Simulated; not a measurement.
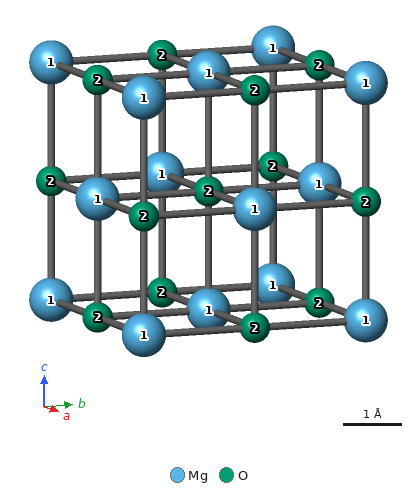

*The input geometry (ball-and-stick view of the cell 4 times as large as that of the calculation, set on its symmetry axes, seen slightly off an axis; atoms are numbered from 1 in the order of the input).*

# Single-point calculation of MgO

MgO (Fm-3m, 2 atoms in the cell), computed with DFT r2SCAN, scalar-relativistic, plane waves, PAW, no spin polarisation.

The structure derives from a Materials Project entry. It belongs to a series of runs on one base structure; here: structure listed in a database for this formula (Fm-3m, No. 225). Figures and captions count atoms from 1; the log counts them from 0 in places.

Input:
```yaml
crystal:
  lattice:
    - [0.0, 2.0970013927, 2.0970013927]
    - [2.0970013927, 0.0, 2.0970013927]
    - [2.0970013927, 2.0970013927, 0.0]
  atoms:
    - { symbol: Mg, position: [0.0, 0.0, 0.0] }
    - { symbol: O, position: [0.5, 0.5, 0.5] }
basis:
  ecutwfc: 500
kpoints:
  mp_grid: { grid: [8, 8, 8] }
hamiltonian:
  xc: r2scan
scf:
  occupations: { method: gaussian, width: 0.1 }
  lower_state_search: "off"
output:
  forces: true
  stress: true
  eigenvalues: true
```

Run on 1 thread of Arm Neoverse N1, 24 GiB of memory available, shared host.

Launched with:
```bash
dft run input.yaml --threads 1 --pin off --max-ram 3072MiB --backend cpu --events-out ev --progress --plain --runs-dir out
```

Output:
```
Engine: dft, aarch64-unknown-linux-gnu
Pseudopotentials: kind: paw
Pseudopotential: Mg, paw, valence charge 10, recommended cutoff 500 eV (meta_gga), Mg.paw
Pseudopotential: O, paw, valence charge 6, recommended cutoff 500 eV (meta_gga), O.paw
Functional definition: r2SCAN
  parameter k0 = 0.174
  parameter k1 = 0.065
  parameter a1 = 4.9479
  exchange = r2scan_x(k0 = k0, k1 = k1, a1 = a1)
  correlation = r2scan_c
Crystal: 2 atoms, lattice volume = 18.443 Å³
Basis set: ecut = 500 eV, 459 PW (Γ), exchange–correlation on 96×96×96 points (64 copies of the dense FFT grid, shifted against one another)
Bands: 12, of which v1, the nominal top of the filled ones, is band 8 counted from 1 (7 counted from 0)
Symmetry: 48 space group operations
Space group: Fm-3m (ITA 225), of the structure as read, at distance tolerance 2.6e-5 Å
k-points: 29 of 512
Non-local potential: Mg, projectors of the file, l = 0: 3, l = 1: 2, l = 2: 1
Non-local potential: O, projectors of the file, l = 0: 2, l = 1: 2, l = 2: 1
PAW form: soft (Blöchl's): semilocal exchange-correlation on the pseudo side does not see the compensation charge
PAW frozen core: Mg, regenerated for the run's functional (the file was generated under x = pbe(κ = 0.804, μ = 0.2195149727645171), c = pbe(β = 0.06672455060314922))
PAW frozen core: O, regenerated for the run's functional (the file was generated under x = pbe(κ = 0.804, μ = 0.2195149727645171), c = pbe(β = 0.06672455060314922))
PAW one-centre angular grid: Mg, 302 points (default); XC on 224 Gauss nodes
PAW one-centre angular grid: O, 302 points (default); XC on 160 Gauss nodes
Initial density: superposition of atomic densities (neutral atoms: chi_scale 0, normalization atom), corrected by the library's trained network
Initial wavefunctions: pseudopotential atomic-orbital guess
Functional: x = r2scan, c = r2scan; τ floored in thin density (d = 2e-4 eV/Å³)
SCF iter   1: F=-2498.328351 eV  HF=-2498.249129 eV  |F-HF|=7.92e-2  |Δ(HF+E_count)|=         —  Δρ=9.82e-3  dr2=1.01e-2  dr2_τ=7.27e-2  ethr=1.77e-3  ⟨swp⟩=5.2  Hψ=2134  notcnv=0
preconditioner: auto → none  [insulator: Δε(μ)=5.676 eV  Ē_g=20.158 eV  σ=0.100 eV  W_gap=1.00  n_scr=8 (ndim 8)  ℏωp=24.5 eV  f_vac=0.000  D(μ)=0.00/eV (n_scr^D=0)  ε∞_Penn≈2.5]
SCF iter   2: F=-2498.334350 eV  HF=-2498.334401 eV  |F-HF|=5.12e-5  |Δ(HF+E_count)|=   8.53e-2  Δρ=4.72e-3  dr2=1.62e-3  dr2_τ=2.28e-4  ethr=6.33e-5  ⟨swp⟩=2.0  Hψ=1041  notcnv=0
SCF iter   3: F=-2498.334445 eV  HF=-2498.334452 eV  |F-HF|=7.97e-6  |Δ(HF+E_count)|=   5.15e-5  Δρ=9.54e-4  dr2=8.04e-5  dr2_τ=1.36e-5  ethr=1.01e-5  ⟨swp⟩=2.0  Hψ=577  notcnv=0
SCF iter   4: F=-2498.334447 eV  HF=-2498.334450 eV  |F-HF|=3.03e-6  |Δ(HF+E_count)|=   2.48e-6  Δρ=1.86e-4  dr2=3.98e-6  dr2_τ=6.48e-7  ethr=5.02e-7  ⟨swp⟩=2.0  Hψ=541  notcnv=0
iter 5 did not close the SCF: its close was put off for the readings that it lacked (scf_convergence_deferred on its scf_iter line)
SCF iter   5: F=-2498.334449 eV  HF=-2498.334449 eV  |F-HF|=6.49e-8  |Δ(HF+E_count)|=   1.07e-6  Δρ=2.81e-5  dr2=7.46e-8  dr2_τ=1.83e-8  ethr=2.49e-8  ⟨swp⟩=2.0  Hψ=454  notcnv=0
SCF iter   6: F=-2498.334449 eV  HF=-2498.334449 eV  |F-HF|=1.04e-9  |Δ(HF+E_count)|=   8.60e-8  Δρ=8.31e-6  dr2=2.39e-9  dr2_τ=1.01e-9  ethr=4.66e-10  ⟨swp⟩=2.1  Hψ=1172  notcnv=0
SCF 1 converged in 6 iterations: F = -2498.334449 eV  dr2 = 2.39e-9
  greatest PAW one-centre occupation: 1.000 electrons in one spin orbital (limit 2), on the Mg atom at site 0 (counted from 0), in its partial waves of l = 0
SCF converged after 6 iterations
Free energy (F): -2498.334449 eV
Harris-Foulkes:  -2498.334449 eV  (|F-HF|=1.04e-9)
Internal energy: -2498.334449 eV  (E = F + TS)
E sigma→0 (E₀):  -2498.334449 eV
Fermi energy:    10.758530 eV
--- Per-component energies (eV) ---
  E_band       = -309.684618
  E_kinetic    = 256.971007
  E_local      = -1596.875996  (includes V_loc(G=0)·N_el)
  E_nonlocal   = 142.552716
  E_hartree    = 553.330115
  E_xc         = -103.366618
  E_vxc        = -149.163728  (∫ρ·V_xc dr)
  E_paw        = -455.969934  (= ΣΔE_a)
  E_vpaw       = -79.461937  (= ΣTr[D̂ρ^β])
  E_aug_tail   = 0.001063  (compensation charges beyond the density's cutoff)
  E_vtau       = 9.632782  (kinetic-family band-sum trace: ∫τ·v_τ [+ j·A + Jᵃ·Aᵃ] dr)
  E_ewald      = -1294.918655
  E_core_change = -0.058149  (= ΣΔE_core)
  E_smearing   = -0.000000  (= −TS)
  E_closure    = -0.000000  (closes the sum)
  Σ components = -2498.334449   (vs F -2498.334449, Δ=0.00e0)
--- Forces (eV/Å), atoms counted from 1 ---
  atom   1  Mg    -0.00000000    -0.00000000     0.00000000
  atom   2  O      0.00000000    -0.00000000    -0.00000000
  max |Σ_I F_I| component: 1.52e-29 eV/Å
--- Stress (GPa, compression-positive) ---
        1.263387      -0.000000       0.000000
        0.000000       1.263387       0.000000
        0.000000       0.000000       1.263387
  P = ⅓ Tr σ = 1.2634 GPa (12.634 kbar)
--- Band table (eV; the first three rows and the last of 29) ---
  k-point 0: bands = ["-66.9983", "-32.0764", "-32.0764", "-32.0764", "-10.3919", "7.8774", "7.8774", "7.8774", "13.6378", "24.7774", "24.7774", "24.7774"]
  k-point 1: bands = ["-66.9971", "-32.0898", "-32.0776", "-32.0776", "-10.2216", "6.9484", "7.7690", "7.7690", "14.5356", "23.1110", "25.1647", "25.1647"]
  k-point 2: bands = ["-66.9940", "-32.1219", "-32.0806", "-32.0806", "-9.7822", "5.2225", "7.5190", "7.5190", "16.0085", "21.6043", "25.7520", "25.7520"]
  k-point 28: bands = ["-66.9869", "-32.1284", "-32.1284", "-32.1084", "-8.7926", "4.8919", "4.8919", "6.0821", "20.6726", "20.6726", "21.4448", "24.7500"]
```

Results in brief:

```json
{"quantity": "outcome", "value": "converged"}
{"quantity": "space group (tolerance 0.01 Å)", "value": "Fm-3m (225)"}
{"quantity": "electrons treated", "value": "16"}
{"quantity": "free energy", "value": "−2498.3344 eV"}
{"quantity": "Fermi energy", "value": "10.759 eV"}
{"quantity": "gap on the k-point mesh", "value": "5.76 eV"}
{"quantity": "pressure", "value": "1.26 GPa"}
{"quantity": "largest force (length of the vector)", "value": "under 0.001 eV/Å"}
{"quantity": "wall time", "value": "2.6 s"}
{"quantity": "peak memory", "value": "0.31 GiB"}
```
